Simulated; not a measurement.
# NbRu: single points about a listed cell

Aim: see how energy, forces, stress and gap of NbRu answer to random distortions, swapped elements, distortions that keep the symmetry, other functionals. Nothing is relaxed unless a step says so.

Program: an electronic-structure code. Level of theory: DFT PBE, scalar-relativistic, plane waves, PAW. These are calculated values, not measurements.

## 1. The structure to begin with

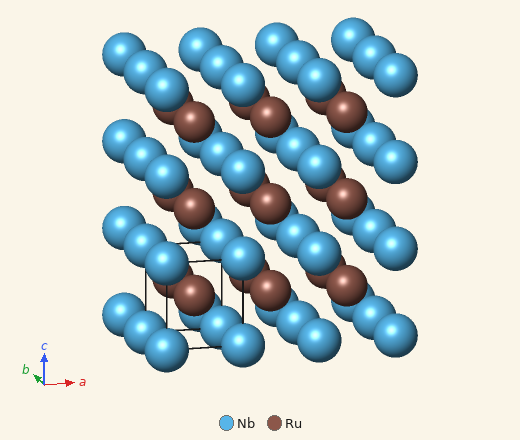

The starting structure, seen slightly off an axis (niobium blue, ruthenium brown). 3×2×3 cells are drawn. Atoms on the faces are drawn again on the opposite ones.

Structure file:

```cif
data_structure
_symmetry_space_group_name_H-M 'P 1'
_symmetry_Int_Tables_number 1
_cell_length_a 3.0000
_cell_length_b 3.0000
_cell_length_c 3.3800
_cell_angle_alpha 90.000
_cell_angle_beta 90.000
_cell_angle_gamma 90.000
_cell_volume 30.42
loop_
_atom_site_label
_atom_site_type_symbol
_atom_site_fract_x
_atom_site_fract_y
_atom_site_fract_z
_atom_site_occupancy
Nb1 Nb 0.00000 0.00000 0.00000 1
Ru1 Ru 0.50000 0.50000 0.50000 1
```

The structure comes from the Crystallography Open Database.

## 2. Another functional, on a distorted cell: PBEsol

Against the listed cell: strain xx, yy, zz, yz, xz, xy = -0.6, -0.6, -0.6, +0.0, +0.0, +0.0 %.

The input, input.yaml:

```yaml
crystal:
  lattice:
    - [2.98293, 0.0, 0.0]
    - [0.0, 2.98293, 0.0]
    - [0.0, 0.0, 3.3607678]
  atoms:
    - { symbol: Nb, position: [0.0, 0.0, 0.0] }
    - { symbol: Ru, position: [0.5, 0.5, 0.5] }
basis:
  ecutwfc: 420
kpoints:
  mp_grid: { grid: [14, 14, 12] }
hamiltonian:
  xc: pbesol
scf:
  occupations: { method: gaussian, width: 0.1 }
output:
  forces: true
  stress: true
  eigenvalues: true
  populations: true
```

Log (excerpt; [...] marks lines left out):

```text
Warning: RAYON_NUM_THREADS=1 ignored (pool sized by the plan → 1); use --threads N
[...]
Pseudopotentials: kind: paw
Pseudopotential: Nb, paw, valence charge 13, recommended cutoff 420 eV (normal), Nb.paw
Pseudopotential: Ru, paw, valence charge 16, recommended cutoff 420 eV (normal), Ru.paw
Functional definition: PBEsol
[...]
Crystal: 2 atoms, lattice volume = 29.904 Å³
Basis set: ecut = 420 eV, 575 PW (Γ), exchange–correlation on 40×40×48 points (8 copies of the dense FFT grid, shifted against one another)
Bands: 19, of which v1, the nominal top of the filled ones, is band 15 counted from 1 (14 counted from 0)
Symmetry: 16 space group operations
Space group: P4/mmm (ITA 123), of the structure as read, at distance tolerance 3.1e-5 Å
k-points: 252 of 2352
[...]
SCF iter   1: F=—  HF=-10312.279849 eV  |F-HF|=—  |Δ(HF+E_count)|=         —  Δρ=6.33e-3  dr2=9.67e-3  ethr=1.77e-3  ⟨swp⟩=5.0  Hψ=19868  notcnv=0
[...]
SCF iter   6: F=-10312.277144 eV  HF=-10312.277145 eV  |F-HF|=4.26e-9  |Δ(HF+E_count)|=   2.51e-8  Δρ=6.11e-6  dr2=7.49e-9  ethr=3.45e-10  ⟨swp⟩=4.9  Hψ=17546  notcnv=0
[...]
SCF converged after 6 iterations
Free energy (F): -10312.277144 eV
[...]
E sigma→0 (E₀):  -10312.271411 eV
Entropy (-TS):   -0.011467 eV (-5.733 meV/atom)
Fermi energy:    21.984104 eV
[...]
--- Forces (eV/Å), atoms counted from 1 ---
  atom   1  Nb    -0.00000000     0.00000000     0.00000000
  atom   2  Ru     0.00000000     0.00000000     0.00000000
[...]
--- Stress (GPa, compression-positive) ---
        9.818959       0.000000       0.000000
        0.000000       9.818959       0.000000
        0.000000       0.000000       8.849080
  P = ⅓ Tr σ = 9.4957 GPa (94.957 kbar)
--- Band table (eV; the first three rows and the last of 252) ---
  k-point 0: bands = ["-50.7926", "-33.1694", "-20.8494", "-20.7552", "-20.7552", "-9.1685", "-8.9598", "-8.9598", "14.4003", "15.9064", "16.1700", "19.5748", "19.5748", "20.6188", "22.2314", "23.7613", "25.9268", "26.1435", "26.1435"]
[...]
--- Löwdin populations: 2 sites ---
  site symbol       q [e]
     0     Nb     12.8833
     1     Ru     15.9640
  spilling = 0.005265 (of n_electrons = 29.000000)
```

Wall time 14 s (1 thread of an Arm CPU, shared host); peak memory 0.38 GiB.

By site:

| atom | Löwdin electrons |
| --- | --- |
| Nb1 | 12.88 |
| Ru2 | 15.96 |

The Löwdin counts miss 0.15 of the 29 electrons, which the atomic orbitals do not span, so they are no charges.

## 3. A distortion that keeps the symmetry

Against the listed cell: strain xx, yy, zz, yz, xz, xy = -1.1, -1.1, +1.9, +0.0, +0.0, +0.0 %.

The input, input.yaml:

```yaml
crystal:
  lattice:
    - [2.96766, 0.0, 0.0]
    - [0.0, 2.96766, 0.0]
    - [0.0, 0.0, 3.4449636]
  atoms:
    - { symbol: Nb, position: [0.0, 0.0, 0.0] }
    - { symbol: Ru, position: [0.5, 0.5, 0.5] }
basis:
  ecutwfc: 420
kpoints:
  mp_grid: { grid: [14, 14, 12] }
hamiltonian:
  xc: pbe
scf:
  occupations: { method: gaussian, width: 0.1 }
output:
  forces: true
  stress: true
  eigenvalues: true
```

Log (excerpt; [...] marks lines left out):

```text
Warning: RAYON_NUM_THREADS=1 ignored (pool sized by the plan → 1); use --threads N
[...]
Pseudopotentials: kind: paw
Pseudopotential: Nb, paw, valence charge 13, recommended cutoff 420 eV (normal), Nb.paw
Pseudopotential: Ru, paw, valence charge 16, recommended cutoff 420 eV (normal), Ru.paw
Functional definition: PBE
[...]
Crystal: 2 atoms, lattice volume = 30.340 Å³
Basis set: ecut = 420 eV, 575 PW (Γ), exchange–correlation on 40×40×48 points (8 copies of the dense FFT grid, shifted against one another)
Bands: 19, of which v1, the nominal top of the filled ones, is band 15 counted from 1 (14 counted from 0)
Symmetry: 16 space group operations
Space group: P4/mmm (ITA 123), of the structure as read, at distance tolerance 3.1e-5 Å
k-points: 252 of 2352
[...]
SCF iter   1: F=—  HF=-10431.284293 eV  |F-HF|=—  |Δ(HF+E_count)|=         —  Δρ=7.90e-3  dr2=3.32e-2  ethr=1.77e-3  ⟨swp⟩=5.0  Hψ=19615  notcnv=0
[...]
SCF iter   6: F=-10431.281917 eV  HF=-10431.281917 eV  |F-HF|=1.07e-10  |Δ(HF+E_count)|=   2.32e-7  Δρ=9.50e-6  dr2=1.03e-8  ethr=3.45e-10  ⟨swp⟩=5.5  Hψ=21010  notcnv=0
[...]
SCF converged after 6 iterations
Free energy (F): -10431.281917 eV
[...]
E sigma→0 (E₀):  -10431.275863 eV
Entropy (-TS):   -0.012109 eV (-6.055 meV/atom)
Fermi energy:    21.646198 eV
[...]
--- Forces (eV/Å), atoms counted from 1 ---
  atom   1  Nb    -0.00000000     0.00000000     0.00000000
  atom   2  Ru     0.00000000    -0.00000000    -0.00000000
[...]
--- Stress (GPa, compression-positive) ---
       15.463992      -0.000000       0.000000
       -0.000000      15.463992      -0.000000
        0.000000      -0.000000       9.931175
  P = ⅓ Tr σ = 13.6197 GPa (136.197 kbar)
--- Band table (eV; the first three rows and the last of 252) ---
  k-point 0: bands = ["-51.0518", "-33.5291", "-21.1040", "-20.9750", "-20.9750", "-9.5145", "-9.2734", "-9.2734", "14.2811", "15.8104", "16.1361", "19.3933", "19.3933", "20.6300", "21.7729", "23.5452", "25.6060", "25.8353", "25.8353"]
[...]
```

It took 10 s on 1 thread of an Arm CPU, shared host; peak memory 0.39 GiB.

## 4. One element swapped, cell strained: Nb → Ag, first probe

Against the listed cell: Ag takes all sites of Nb, and lengths are scaled by 0.963 as a first guess of the size; strain xx, yy, zz, yz, xz, xy = +1.8, +1.8, +1.8, +0.0, +0.0, +0.0 %.

The input, input.yaml:

```yaml
crystal:
  lattice:
    - [2.9404201548, 0.0, 0.0]
    - [0.0, 2.9404201548, 0.0]
    - [0.0, 0.0, 3.3128733745]
  atoms:
    - { symbol: Ag, position: [0.0, 0.0, 0.0] }
    - { symbol: Ru, position: [0.5, 0.5, 0.5] }
basis:
  ecutwfc: 420
kpoints:
  mp_grid: { grid: [6, 6, 6] }
hamiltonian:
  xc: pbe
scf:
  occupations: { method: gaussian, width: 0.1 }
output:
  forces: true
  stress: true
  eigenvalues: true
```

Log (excerpt; [...] marks lines left out):

```text
[...]
SCF converged after 7 iterations
Free energy (F): -13467.321834 eV
[...]
E sigma→0 (E₀):  -13467.310994 eV
Entropy (-TS):   -0.021680 eV (-10.840 meV/atom)
Fermi energy:    21.667996 eV
[...]
--- Forces (eV/Å), atoms counted from 1 ---
  atom   1  Ag    -0.00000000     0.00000000     0.00000000
  atom   2  Ru     0.00000000    -0.00000000     0.00000000
[...]
--- Stress (GPa, compression-positive) ---
       18.568650       0.000000       0.000000
        0.000000      18.568650       0.000000
        0.000000       0.000000      23.349369
  P = ⅓ Tr σ = 20.1622 GPa (201.622 kbar)
--- Band table (eV; the first three rows and the last of 40) ---
  k-point 0: bands = ["-70.8879", "-50.6934", "-34.3597", "-34.3095", "-34.3095", "-20.6712", "-20.6066", "-20.6066", "13.4136", "14.6877", "14.7592", "16.6646", "16.6646", "17.2264", "19.6311", "20.4785", "22.2744", "22.2744", "22.3040", "27.8629", "31.4582", "31.4582"]
[...]
```

Wall time 2.4 s (1 thread of an Arm CPU, shared host); peak memory 0.29 GiB.

## 5. Substitution of an element, cell strained: Nb → Ag

Changes to input.yaml since step 4:

```diff
@@ -11,3 +11,3 @@
 kpoints:
-  mp_grid: { grid: [6, 6, 6] }
+  mp_grid: { grid: [14, 14, 12] }
 hamiltonian:
```

Log (excerpt; [...] marks lines left out):

```text
Warning: RAYON_NUM_THREADS=1 ignored (pool sized by the plan → 1); use --threads N
[...]
Pseudopotentials: kind: paw
Pseudopotential: Ag, paw, valence charge 19, recommended cutoff 420 eV (normal), Ag.paw
Pseudopotential: Ru, paw, valence charge 16, recommended cutoff 420 eV (normal), Ru.paw
Functional definition: PBE
[...]
Crystal: 2 atoms, lattice volume = 28.643 Å³
Basis set: ecut = 420 eV, 559 PW (Γ), exchange–correlation on 40×40×48 points (8 copies of the dense FFT grid, shifted against one another)
Bands: 22, of which v1, the nominal top of the filled ones, is band 18 counted from 1 (17 counted from 0)
Symmetry: 16 space group operations
Space group: P4/mmm (ITA 123), of the structure as read, at distance tolerance 3.1e-5 Å
k-points: 252 of 2352
[...]
SCF iter   1: F=—  HF=-13467.352051 eV  |F-HF|=—  |Δ(HF+E_count)|=         —  Δρ=4.90e-3  dr2=3.97e-3  ethr=1.77e-3  ⟨swp⟩=4.5  Hψ=20644  notcnv=0
[...]
SCF iter   6: F=-13467.352617 eV  HF=-13467.352617 eV  |F-HF|=3.92e-8  |Δ(HF+E_count)|=   1.99e-7  Δρ=1.43e-5  dr2=4.58e-8  ethr=2.86e-10  ⟨swp⟩=3.6  Hψ=22076  notcnv=0
[...]
SCF converged after 6 iterations
Free energy (F): -13467.352617 eV
[...]
E sigma→0 (E₀):  -13467.346392 eV
Entropy (-TS):   -0.012451 eV (-6.226 meV/atom)
Fermi energy:    21.638679 eV
[...]
--- Forces (eV/Å), atoms counted from 1 ---
  atom   1  Ag    -0.00000000     0.00000000     0.00000000
  atom   2  Ru     0.00000000    -0.00000000     0.00000000
[...]
--- Stress (GPa, compression-positive) ---
       17.618624       0.000000       0.000000
        0.000000      17.618624       0.000000
        0.000000       0.000000      23.829348
  P = ⅓ Tr σ = 19.6889 GPa (196.889 kbar)
--- Band table (eV; the first three rows and the last of 252) ---
  k-point 0: bands = ["-70.8721", "-50.7653", "-34.3395", "-34.2952", "-34.2952", "-20.7277", "-20.6794", "-20.6794", "13.4140", "14.6921", "14.7636", "16.6744", "16.6744", "17.2357", "19.5945", "20.4548", "22.2361", "22.2361", "22.2478", "27.8629", "31.4564", "31.4564"]
[...]
```

Run time: 11 s. Hardware: 1 thread of an Arm CPU, shared host; peak memory 0.4 GiB.

## 6. A random distortion, cell strained

Against the listed cell: strain xx, yy, zz, yz, xz, xy = -0.1, -0.4, -0.8, -0.1, +0.2, +0.5 %; atoms moved by 0.15 Å root mean square, at most 0.15 Å.

The input, input.yaml:

```yaml
crystal:
  lattice:
    - [2.99715, 0.015, 0.00591]
    - [0.015, 2.98902, -0.00276]
    - [0.0066586, -0.0031096, 3.3521488]
  atoms:
    - { symbol: Nb, position: [0.0035266667, -0.0091666667, 0.0435147929] }
    - { symbol: Ru, position: [0.4964733333, 0.5091666667, 0.4564852071] }
basis:
  ecutwfc: 420
kpoints:
  mp_grid: { grid: [12, 12, 12] }
hamiltonian:
  xc: pbe
scf:
  occupations: { method: gaussian, width: 0.1 }
output:
  forces: true
  stress: true
  eigenvalues: true
```

Log (excerpt; [...] marks lines left out):

```text
Warning: RAYON_NUM_THREADS=1 ignored (pool sized by the plan → 1); use --threads N
[...]
Pseudopotentials: kind: paw
Pseudopotential: Nb, paw, valence charge 13, recommended cutoff 420 eV (normal), Nb.paw
Pseudopotential: Ru, paw, valence charge 16, recommended cutoff 420 eV (normal), Ru.paw
Functional definition: PBE
[...]
Crystal: 2 atoms, lattice volume = 30.029 Å³
Basis set: ecut = 420 eV, 579 PW (Γ), exchange–correlation on 48×40×48 points (8 copies of the dense FFT grid, shifted against one another)
Bands: 19, of which v1, the nominal top of the filled ones, is band 15 counted from 1 (14 counted from 0)
Symmetry: 1 space group operations
Space group: P1 (ITA 1), of the structure as read, at distance tolerance 3.1e-5 Å
k-points: 868 of 1728 (time reversal used)
[...]
SCF iter   1: F=—  HF=-10430.968057 eV  |F-HF|=—  |Δ(HF+E_count)|=         —  Δρ=4.43e-3  dr2=5.39e-3  ethr=1.77e-3  ⟨swp⟩=5.1  Hψ=68657  notcnv=0
[...]
SCF iter   6: F=-10430.968050 eV  HF=-10430.968050 eV  |F-HF|=1.01e-8  |Δ(HF+E_count)|=   5.80e-8  Δρ=8.68e-6  dr2=1.75e-8  ethr=3.45e-10  ⟨swp⟩=5.3  Hψ=73164  notcnv=0
[...]
SCF converged after 6 iterations
Free energy (F): -10430.968050 eV
[...]
E sigma→0 (E₀):  -10430.962307 eV
Entropy (-TS):   -0.011486 eV (-5.743 meV/atom)
Fermi energy:    22.015879 eV
[...]
--- Forces (eV/Å), atoms counted from 1 ---
  atom   1  Nb    -0.14148631     0.38080671    -2.27031292
  atom   2  Ru     0.14145600    -0.38073182     2.27034960
[...]
--- Stress (GPa, compression-positive) ---
       25.011501      -1.112833       0.195139
       -1.112833      25.448759      -1.243296
        0.195138      -1.243294      22.649491
  P = ⅓ Tr σ = 24.3699 GPa (243.699 kbar)
--- Band table (eV; the first three rows and the last of 868) ---
  k-point 0: bands = ["-50.8942", "-33.1138", "-20.9048", "-20.8883", "-20.8652", "-9.1154", "-8.9157", "-8.9039", "14.5704", "15.9201", "16.1607", "19.6676", "19.8183", "20.1873", "22.5816", "23.0182", "25.6512", "25.7877", "26.2461"]
[...]
```

It took 65 s on 1 thread of an Arm CPU, shared host; peak memory 0.74 GiB.

[end of part 1 of 2]
